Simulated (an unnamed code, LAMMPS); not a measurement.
**Glassy 33Al2O3-67P2O5 (mol %) (57 atoms): a short ab initio trajectory**

How do the atoms of glassy 33Al2O3-67P2O5 (mol %) (57 atoms) move, and what local order do they keep?

Calculated with the unnamed code; Kohn-Sham DFT, PBE, PAW (set soft_2), plane waves.

## (1) The starting structure

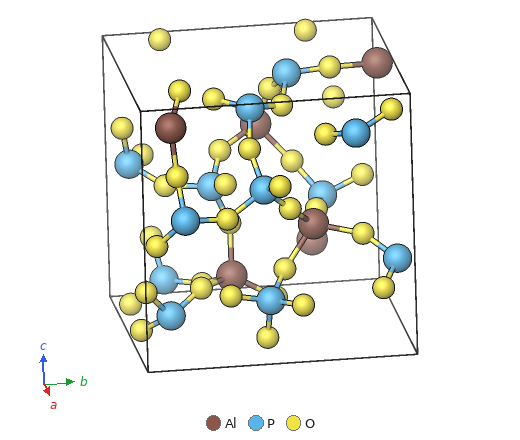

The starting structure, seen slightly off an axis (aluminium brown, phosphorus blue, oxygen yellow). Bonds to atoms that aren't drawn are left out.

The cell holds 57 atoms: 6 Al, 12 P and 39 O. Its edges and angles: a = 9.258 Å, b = 9.258 Å, c = 9.258 Å, α = 90.0°, β = 90.0°, γ = 90.0°. 57 atoms (6 Al, 12 P, 39 O) placed at random at 2.5 g/cm³, melted at 4000 K for 10 ps at fixed volume with the Morse and Coulomb pair potential with partial charges (Pedone, Malavasi, Menziani, Cormack and Segre, J. Phys. Chem. B 110, 11780 (2006)). Quenched from 4000 K to 300 K at 60 K/ps and fixed volume, held 10 ps at zero pressure.

Before any run, some limits are plain. The quench rate of 60 K/ps is orders of magnitude faster than experiment, which tends to freeze in extra defects. The starting topology of bonds comes from the classical model. The Brillouin zone is sampled at Γ only, in a cell whose shortest periodic width is 9 Å.

## (2) The classical run that made the cell

A classical potential supplies the starting structure, since it reaches far longer times than DFT.

This step: classical MD, Morse and Coulomb pair potential with partial charges (Pedone, Malavasi, Menziani, Cormack and Segre, J. Phys. Chem. B 110, 11780 (2006)) (LAMMPS 22 Jul 2025 - Update 4).

in.lmp reads:

```
# melt-quench of Al6P12O39
units metal
atom_style charge
boundary p p p
region box block 0 9.1550 0 9.1550 0 9.1550
create_box 3 box
mass 1 26.9815   # Al
mass 2 30.9738   # P
mass 3 15.9990   # O
create_atoms 1 random 6 666393 NULL overlap 1.5 maxtry 2000
create_atoms 2 random 12 666400 NULL overlap 1.5 maxtry 2000
create_atoms 3 random 39 666407 NULL overlap 1.5 maxtry 2000
pair_style hybrid/overlay pedone 5.5 coul/long 8.0
pair_coeff * * coul/long
pair_coeff 1 3 pedone 0.361581 1.900442 2.164818 0.9   # Al-O
pair_coeff 2 3 pedone 0.831326 2.585833 1.800790 1   # P-O
pair_coeff 3 3 pedone 0.042395 1.379316 3.618701 22   # O-O
set type 1 charge 1.8
set type 2 charge 3
set type 3 charge -1.2
kspace_style pppm 1.0e-4
neigh_modify delay 0 every 1 check yes
thermo_style custom step time temp pe press density
thermo_modify norm yes
timestep 0.002
thermo 100
min_style cg
minimize 1e-4 1e-4 200 2000
reset_timestep 0
velocity all create 4000 666394 mom yes dist gaussian
fix lim all nve/limit 0.05
fix lan all langevin 4000 4000 0.2 666395 zero yes
thermo 500
run 1000 post no
# [... 7 lines left out ...]
fix md all nvt temp 4000 300 0.2
run 30833 post no
unfix md
thermo 1666
fix md all npt temp 300 300 0.2 iso 0 0 2
run 5000 post no
unfix md
write_dump all custom glass.dump id type xs ys zs modify sort id
```

Launch:

```sh
> lmp -in in.lmp -log none -nocite
```

Numbers of over 12 decimals in the logs are rounded to 6 here.

The log of the run:

```text
LAMMPS (22 Jul 2025 - Update 4)
Created orthogonal box = (0 0 0) to (9.155 9.155 9.155)
Created 6 atoms
Created 12 atoms
Created 39 atoms
PPPM initialization ...
  G vector (1/distance) = 0.38163737
  grid = 10 10 10
  estimated relative force accuracy = 7.835999e-05
   Step          Time           Temp          PotEng         Press         Density
         0   0              0             -4.2632499      545118.53      2.5050037
        83   0.166          0             -20.290871      2064.1079      2.5050037
83 steps with 57 atoms
Minimization stats:
  Stopping criterion = energy tolerance
  Energy initial, next-to-last, final =
     -4.26324987140955   -20.288993234466  -20.2908707063936
  Force two-norm initial, final = 268.57522 2.9338475
  Iterations, force evaluations = 83 119
   Step          Time           Temp          PotEng         Press         Density
[... 7 lines left out ...]
      2499   4.998          3985.7622     -19.815613      25629.74       2.5050037
      3332   6.664          4175.5463     -19.782129      48296.426      2.5050037
      4165   8.33           4780.1117     -19.877221      28251.738      2.5050037
      4998   9.996          3653.684      -19.915514     -976.61462      2.5050037
      5831   11.662         3947.1154     -19.841069      18375.947      2.5050037
[... 1 line left out ...]
5000 steps with 57 atoms
   Step          Time           Temp          PotEng         Press         Density
[... 12 lines left out ...]
30833 steps with 57 atoms
   Step          Time           Temp          PotEng         Press         Density
[... 1 line left out ...]
     38318   76.636         297.26444     -20.435862     -1995.8361      2.4096457
     39984   79.968         304.87512     -20.441438      1162.0723      2.4550893
     41650   83.3           252.58884     -20.444913      12123.409      2.4476195
     41833   83.666         305.7792      -20.445809     -13688.722      2.4220048
5000 steps with 57 atoms
```

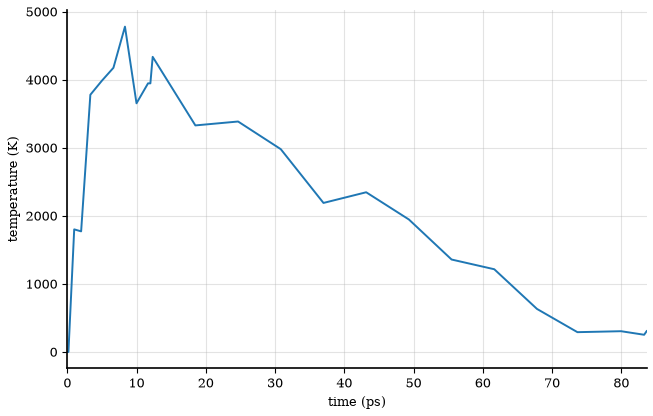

Temperature against time.

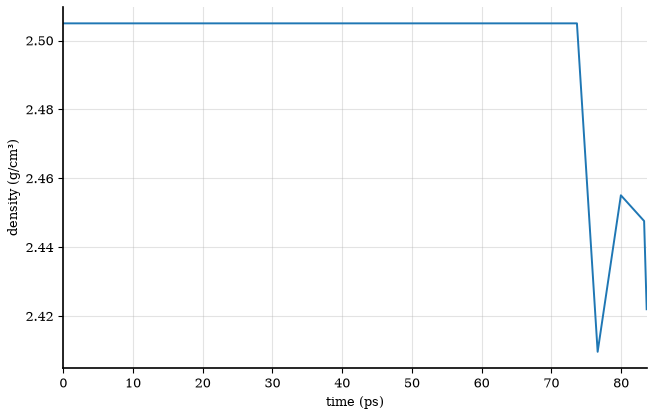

Density, plotted against time.

## (3) Dynamics started at 900 K

Without a thermostat the total energy must stay constant, which tests forces and time step. The time step is 1.0 fs.

input.yaml reads:

```yaml
crystal:
  lattice:
    - [9.2584, 0.0, 0.0]
    - [0.0, 9.2584, 0.0]
    - [0.0, 0.0, 9.2584]
  atoms:
    - { symbol: Al, position: [0.39835, 0.40067, 0.16784] }
    - { symbol: Al, position: [0.024, 0.75179, 0.173] }
    - { symbol: Al, position: [0.63479, 0.67704, 0.41655] }
    - { symbol: Al, position: [0.17798, 0.5343, 0.67646] }
    - { symbol: Al, position: [0.33648, 0.9697, 0.92638] }
    - { symbol: Al, position: [0.8689, 0.1274, 0.88945] }
    - { symbol: P, position: [0.24822, 0.05187, 0.57617] }
    - { symbol: P, position: [0.9577, 0.80124, 0.84924] }
    - { symbol: P, position: [0.93175, 0.1637, 0.54839] }
    - { symbol: P, position: [0.7848, 0.49097, 0.17933] }
    - { symbol: P, position: [0.60556, 0.14375, 0.09211] }
    - { symbol: P, position: [0.63404, 0.45441, 0.87551] }
    - { symbol: P, position: [0.2808, 0.76053, 0.41846] }
    - { symbol: P, position: [0.38539, 0.62641, 0.92522] }
    - { symbol: P, position: [0.14022, 0.18338, 0.09225] }
    - { symbol: P, position: [0.79603, 0.96317, 0.31164] }
    - { symbol: P, position: [0.37887, 0.33745, 0.5088] }
    - { symbol: P, position: [0.84351, 0.47018, 0.62096] }
    - { symbol: O, position: [0.87854, 0.14438, 0.70398] }
    - { symbol: O, position: [0.35939, 0.40398, 0.35927] }
    - { symbol: O, position: [0.52958, 0.26865, 0.16745] }
    - { symbol: O, position: [0.52606, 0.33487, 0.88673] }
    - { symbol: O, position: [0.85608, 0.06502, 0.43616] }
    - { symbol: O, position: [0.91152, 0.59442, 0.19099] }
    - { symbol: O, position: [0.5031, 0.0456, 0.01352] }
    - { symbol: O, position: [0.26296, 0.57771, 0.83417] }
    - { symbol: O, position: [0.19226, 0.74622, 0.28288] }
    - { symbol: O, position: [0.02268, 0.20882, 0.97697] }
    - { symbol: O, position: [0.21256, 0.04708, 0.02945] }
    - { symbol: O, position: [0.29826, 0.02338, 0.73035] }
    - { symbol: O, position: [0.92328, 0.89174, 0.24055] }
    - { symbol: O, position: [0.704, 0.84997, 0.38814] }
    - { symbol: O, position: [0.04301, 0.74643, 0.98168] }
    - { symbol: O, position: [0.99151, 0.51011, 0.67444] }
    - { symbol: O, position: [0.72805, 0.18309, 0.98695] }
    - { symbol: O, position: [0.52799, 0.36882, 0.55785] }
    - { symbol: O, position: [0.894, 0.32457, 0.53364] }
    - { symbol: O, position: [0.7223, 0.48376, 0.02012] }
    - { symbol: O, position: [0.89119, 0.94425, 0.9116] }
    - { symbol: O, position: [0.82888, 0.70615, 0.81407] }
    - { symbol: O, position: [0.40358, 0.56283, 0.07576] }
    - { symbol: O, position: [0.77156, 0.57442, 0.52131] }
    - { symbol: O, position: [0.21481, 0.66035, 0.53663] }
    - { symbol: O, position: [0.65956, 0.56289, 0.2591] }
    - { symbol: O, position: [0.43817, 0.71546, 0.41479] }
    - { symbol: O, position: [0.68557, 0.04329, 0.21145] }
    - { symbol: O, position: [0.05444, 0.84164, 0.723] }
    - { symbol: O, position: [0.53086, 0.58566, 0.84753] }
    - { symbol: O, position: [0.34718, 0.16984, 0.51424] }
    - { symbol: O, position: [0.81854, 0.33958, 0.2163] }
    - { symbol: O, position: [0.24806, 0.3097, 0.10071] }
    - { symbol: O, position: [0.26159, 0.38769, 0.60965] }
    - { symbol: O, position: [0.37452, 0.78875, 0.93435] }
    - { symbol: O, position: [0.74826, 0.43294, 0.75365] }
    - { symbol: O, position: [0.09395, 0.12198, 0.56246] }
    - { symbol: O, position: [0.105, 0.14517, 0.24808] }
    - { symbol: O, position: [0.26428, 0.9129, 0.48151] }
kpoints:
  mp_grid: { grid: [1, 1, 1] }
hamiltonian:
  xc: pbe
scf:
  occupations: { method: fermi_dirac, width: 0.078 }
output:
  forces: true
  stress: true
md:
  timestep: 1.0
  n_steps: 200
  ensemble: nve
  temperature: 900
  initial_velocities: maxwell_boltzmann
  seed: 8040
```

Launch:

```sh
> dft run input.yaml --threads 4 --pin off --max-ram 8192MiB --backend cpu --events-out ev --progress --plain --runs-dir out
```

The log of the run:

```text
Warning: md: disabling space-group detection — thermal motion breaks the input geometry's symmetry, so no spatial operation reduces the k-mesh or symmetrises the density; time reversal is kept, so that k and −k are solved as one point where they differ and the mesh holds both, and exact exchange and, on two spinor components, a DFT+U term hold to it where the run has them: [...]
Warning: output.stress: scf.convergence.dr2_threshold = 5.7e-8 eV (the default of an md: trajectory) is looser than the 5.7e-9 eV advised for a printed stress (1e-10 eV for each atom of the cell: 57). What an SCF threshold leaves in a stress goes as its square root, and in the free energy as the threshold itself, and one threshold admits the most on a small cell: [...]
Engine: dft, aarch64-unknown-linux-gnu
Pseudopotentials: kind: paw
Pseudopotential: Al, paw, valence charge 3, recommended cutoff 420 eV (normal), Al.paw
Pseudopotential: P, paw, valence charge 5, recommended cutoff 420 eV (normal), P.paw
Pseudopotential: O, paw, valence charge 6, recommended cutoff 420 eV (normal), O.paw
[... 5 lines on functional and potentials left out ...]
Crystal: 57 atoms, lattice volume = 793.611 Å³
Basis set: ecut = 420 eV, 15515 PW (Γ), exchange–correlation on 128×128×128 points (8 copies of the dense FFT grid, shifted against one another)
Bands: 213, of which v1, the nominal top of the filled ones, is band 156 counted from 1 (155 counted from 0)
Symmetry: 1 space group operations
k-points: 1
[... 7 lines on functional and potentials left out ...]
Initial density: superposition of atomic densities (neutral atoms: chi_scale 0, normalization atom), corrected by the library's trained network
Initial wavefunctions: pseudopotential atomic-orbital guess
Functional: x = pbe(κ = 0.804, μ = 0.219515), c = pbe(β = 0.066725)
SCF iter   1: F=—  HF=-34450.535532 eV  |F-HF|=—  |Δ(HF+E_count)|=         —  Δρ=5.83e-3  dr2=4.96e-1  ethr=1.77e-3  ⟨swp⟩=7.0  Hψ=1126  notcnv=0  defer=42
preconditioner: auto → Resta (q_TF=auto, 2.335 Å⁻¹)  ε∞=3.0  [insulator: Δε(μ)=2.044 eV  Ē_g=16.349 eV  σ=0.078 eV  W_gap=1.00  n_scr=170 (ndim 8)  ℏωp=23.3 eV  f_vac=0.202  D(μ)=0.00/eV (n_scr^D=0)  ε∞_Penn≈3.0]
SCF iter   2: F=—  HF=-34450.407790 eV  |F-HF|=—  |Δ(HF+E_count)|=   1.28e-1  Δρ=2.94e-3  dr2=1.08e-1  ethr=1.59e-4  ⟨swp⟩=2.0  Hψ=370  notcnv=0  defer=52
SCF iter   3: F=—  HF=-34450.378184 eV  |F-HF|=—  |Δ(HF+E_count)|=   2.96e-2  Δρ=1.23e-3  dr2=3.40e-2  ethr=3.46e-5  ⟨swp⟩=3.0  Hψ=293  notcnv=0  defer=52
SCF iter   4: F=—  HF=-34450.366526 eV  |F-HF|=—  |Δ(HF+E_count)|=   1.17e-2  Δρ=6.61e-4  dr2=3.60e-3  ethr=1.09e-5  ⟨swp⟩=3.0  Hψ=283  notcnv=0  defer=52
SCF iter   5: F=—  HF=-34450.366092 eV  |F-HF|=—  |Δ(HF+E_count)|=   4.34e-4  Δρ=3.27e-4  dr2=7.61e-4  ethr=1.16e-6  ⟨swp⟩=3.0  Hψ=404  notcnv=0  defer=49
SCF iter   6: F=—  HF=-34450.366046 eV  |F-HF|=—  |Δ(HF+E_count)|=   4.59e-5  Δρ=9.17e-5  dr2=6.04e-5  ethr=2.44e-7  ⟨swp⟩=3.0  Hψ=296  notcnv=0  defer=49
SCF iter   7: F=—  HF=-34450.366284 eV  |F-HF|=—  |Δ(HF+E_count)|=   2.38e-4  Δρ=5.74e-5  dr2=2.30e-5  ethr=1.94e-8  ⟨swp⟩=3.0  Hψ=357  notcnv=0  defer=49
SCF iter   8: F=—  HF=-34450.367629 eV  |F-HF|=—  |Δ(HF+E_count)|=   1.35e-3  Δρ=1.45e-5  dr2=1.98e-6  ethr=7.38e-9  ⟨swp⟩=3.0  Hψ=291  notcnv=0  defer=49
SCF iter   9: F=—  HF=-34450.367630 eV  |F-HF|=—  |Δ(HF+E_count)|=   5.96e-7  Δρ=6.46e-6  dr2=3.35e-7  ethr=6.35e-10  ⟨swp⟩=3.0  Hψ=310  notcnv=0  defer=49
SCF iter  10: F=—  HF=-34450.367630 eV  |F-HF|=—  |Δ(HF+E_count)|=   1.17e-9  Δρ=3.08e-6  dr2=6.54e-8  ethr=1.83e-11  ⟨swp⟩=6.0  Hψ=780  notcnv=0
SCF iter  11: F=-34450.367630 eV  HF=-34450.367630 eV  |F-HF|=1.44e-9  |Δ(HF+E_count)|=   6.37e-9  Δρ=8.91e-7  dr2=5.67e-9  ethr=1.83e-11  ⟨swp⟩=5.0  Hψ=643  notcnv=0
SCF 1 converged in 11 iterations: F = -34450.367630 eV  dr2 = 5.67e-9
[...]
md step    13: t =    13.00 fs  T =   908.4 K  F+E_penalty+E_count = -34450.42998686 eV  E_kin = 6.575625 eV  conserved = -34443.85436154 eV  P_inst = 1.4065 GPa  (4 SCF iters)
md step    15: t =    15.00 fs  T =   890.5 K  F+E_penalty+E_count = -34450.29986298 eV  E_kin = 6.445631 eV  conserved = -34443.85423172 eV  P_inst = 0.1492 GPa  (4 SCF iters)
md step    17: t =    17.00 fs  T =   839.2 K  F+E_penalty+E_count = -34449.92637849 eV  E_kin = 6.074827 eV  conserved = -34443.85155186 eV  P_inst = -1.1008 GPa  (4 SCF iters)
md step    19: t =    19.00 fs  T =   776.6 K  F+E_penalty+E_count = -34449.46974871 eV  E_kin = 5.621735 eV  conserved = -34443.84801390 eV  P_inst = -2.2763 GPa  (4 SCF iters)
md step    21: t =    21.00 fs  T =   730.7 K  F+E_penalty+E_count = -34449.13580926 eV  E_kin = 5.289280 eV  conserved = -34443.84652916 eV  P_inst = -3.3386 GPa  (4 SCF iters)
md step    23: t =    23.00 fs  T =   713.0 K  F+E_penalty+E_count = -34449.00908368 eV  E_kin = 5.161204 eV  conserved = -34443.84787958 eV  P_inst = -4.2220 GPa  (4 SCF iters)
md step    25: t =    25.00 fs  T =   712.1 K  F+E_penalty+E_count = -34449.00489402 eV  E_kin = 5.154581 eV  conserved = -34443.85031267 eV  P_inst = -4.8220 GPa  (4 SCF iters)
[...]
md step   193: t =   193.00 fs  T =  1025.1 K  F+E_penalty+E_count = -34451.26667534 eV  E_kin = 7.420550 eV  conserved = -34443.84612541 eV  P_inst = 0.3725 GPa  (4 SCF iters)
md step   195: t =   195.00 fs  T =  1077.2 K  F+E_penalty+E_count = -34451.64644459 eV  E_kin = 7.797109 eV  conserved = -34443.84933526 eV  P_inst = 0.1809 GPa  (4 SCF iters)
md step   197: t =   197.00 fs  T =  1141.0 K  F+E_penalty+E_count = -34452.11322527 eV  E_kin = 8.259186 eV  conserved = -34443.85403895 eV  P_inst = -0.2000 GPa  (4 SCF iters)
md step   199: t =   199.00 fs  T =  1179.0 K  F+E_penalty+E_count = -34452.39029308 eV  E_kin = 8.534201 eV  conserved = -34443.85609169 eV  P_inst = -0.6158 GPa  (4 SCF iters)
md step   200: t =   200.00 fs  T =  1181.6 K  F+E_penalty+E_count = -34452.40853613 eV  E_kin = 8.553016 eV  conserved = -34443.85552055 eV  P_inst = -0.7953 GPa  (9 SCF iters)
SCF converged after 9 iterations
Free energy (F): -34452.408536 eV
Harris-Foulkes:  -34452.408536 eV  (|F-HF|=4.55e-9)
Internal energy: -34452.408536 eV  (E = F + TS)
E sigma→0 (E₀):  -34452.408536 eV
Entropy (-TS):   -0.000000 eV (-0.000 meV/atom)
Fermi energy:    4.941562 eV
--- Per-component energies (eV) ---
  E_band       = -1701.342634
  E_kinetic    = 7992.047795
  E_local      = -22997.830149  (includes V_loc(G=0)·N_el)
  E_nonlocal   = 2288.457166
  E_hartree    = 8573.671096
  E_xc         = -3876.154851
  E_vxc        = -4603.901353  (∫ρ·V_xc dr)
  E_paw        = -15817.841479  (= ΣΔE_a)
  E_vpaw       = -1527.555680  (= ΣTr[D̂ρ^β])
  E_aug_tail   = 0.097954  (compensation charges beyond the density's cutoff)
  E_ewald      = -10614.856067
  E_smearing   = -0.000000  (= −TS)
  E_closure    = 0.000000  (closes the sum)
  Σ components = -34452.408536   (vs F -34452.408536, Δ=0.00e0)
--- Forces (eV/Å), atoms counted from 1 ---
  atom   1  Al    -1.42320153    -0.29073869     0.21196621
  atom   2  Al    -1.29504909     0.19465162     1.98500732
  atom   3  Al     0.07333620    -0.25078659    -0.46100039
  atom   4  Al     1.27168628     0.87090634    -0.91900847
  atom   5  Al     1.99518970    -0.69725153     0.95721903
  atom   6  Al     0.62831223    -0.65823125     0.82626459
  atom   7  P     -1.61231105     1.35869956    -1.75953778
  atom   8  P     -1.44316369    -0.11883002    -0.41974978
  atom   9  P      2.01418586    -3.62685809    -2.10259098
  atom  10  P     -1.69610661    -0.75734418     0.67886979
  atom  11  P      2.13832690    -1.89022465    -1.30141362
  atom  12  P      0.05012899    -1.00591888     3.35612918
  atom  13  P     -2.00491248     1.63584648    -0.12680006
  atom  14  P     -0.58616237     1.18833719    -0.27988244
[...]
atom  56  O      0.97035758     0.66114763    -1.23324106
  atom  57  O      0.42429285     1.68625550     0.47877557
  max |Σ_I F_I| component: 8.85e-5 eV/Å
--- Stress (GPa, compression-positive) ---
       -3.511151      -1.328387      -2.727274
       -1.328385      -2.011686      -1.679450
       -2.727268      -1.679454      -0.378026
  P = ⅓ Tr σ = -1.9670 GPa (-19.670 kbar)
--- MD trajectory: 200 steps, t = 0.0 → 200.0 fs ---
  final state: T = 1181.6 K   F+E_penalty+E_count = -34452.40853613 eV   E_kin = 8.553016 eV
  conserved energy: peak-to-peak 1.054e-2 eV (1.849e-4 eV/atom) over 200.0 fs
```

The job ended after 8.9 min (4 threads of Arm Neoverse V1, shared host; peak memory 0.86 GiB).

Reading the cycles: dr2 is the Hartree energy of the density residual (eV), the measure of convergence; HF is the Harris–Foulkes estimate of the energy, which meets the free energy F at convergence.

The program notes that the SCF threshold is loose for the stress and it switched symmetry off.

Rows from the run:

```csv
time (fs),T (K),potential (meV/atom),conserved (meV/atom)
0.0,900,0.0,0.00
13.0,908,-1.1,-0.03
27.0,707,24.5,0.02
40.0,770,16.6,0.02
53.0,759,18.0,0.05
67.0,870,3.8,0.01
80.0,889,1.4,0.06
93.0,909,-1.1,0.05
107.0,1054,-19.6,-0.01
120.0,996,-12.2,0.02
133.0,891,1.2,0.09
147.0,1111,-26.7,0.05
160.0,1143,-30.9,0.03
173.0,1157,-32.7,0.00
187.0,1043,-18.2,0.00
200.0,1182,-35.8,-0.05
```

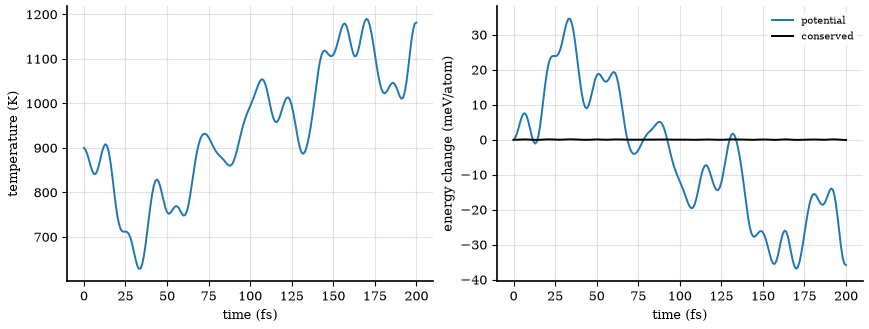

Temperature and energies against time.

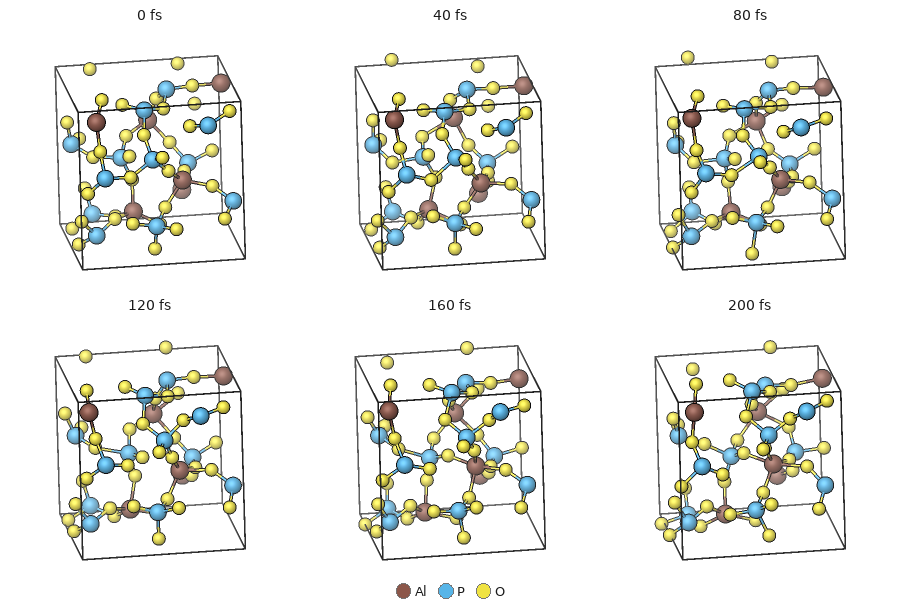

6 frames of the run. Bonds to atoms that aren't drawn are left out.

Mean square displacement from the first frame to the last: Al 0.32 Å², P 0.46 Å², O 0.59 Å².

The mean square displacement by time lag:

```csv
time lag (fs),Al (Å²),O (Å²),P (Å²)
1.0,8.7e-5,1.4e-4,7.4e-5
13.0,0.0136,0.0211,0.0105
21.0,0.0310,0.0466,0.0224
34.0,0.0607,0.0958,0.0436
46.0,0.0834,0.144,0.0650
54.0,0.0966,0.173,0.0812
67.0,0.116,0.220,0.115
79.0,0.132,0.262,0.150
87.0,0.142,0.287,0.175
100.0,0.163,0.329,0.216
```

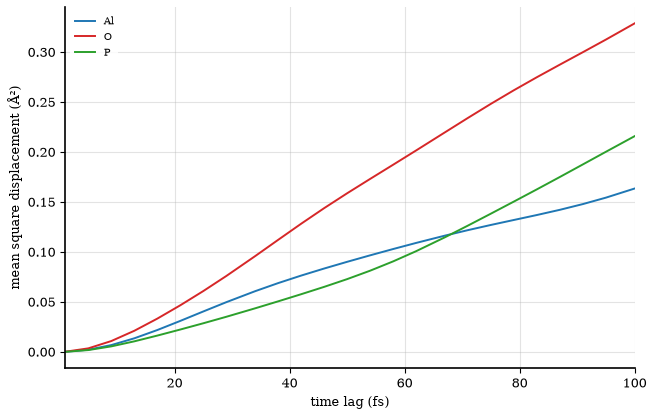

Mean square displacement against time lag.

Over the second half of 200 fs the temperature averages 1056 K with swings of 80 K r.m.s. The conserved energy stays within 0.18 meV/atom, peak to peak. From first frame to last O has the largest mean square displacement, 0.59 Å² at the end; the farthest move is 1.53 Å. The mean temperature of 1056 K lies well off the 900 K of the input: without a thermostat, the energy that the start releases heats the cell. The count of bonds goes from 72 in the first frame to 75 in the last, by one set of cutoffs: 1 pairs passed out of them and 4 came within. The run spans 0.20 ps, too short for its means to be equilibrium values.

(Continued in part 2 of 3.)

[Logs are printed without paths, hosts, clocks, repeated set-up lines and the standing remarks that a program may print on its own settings, such as how far it seeks lower states.]

[Hosts, paths, dates, database ids (printed as entryN), source tags and the programs' standing remarks are cut or masked in the printed files.]
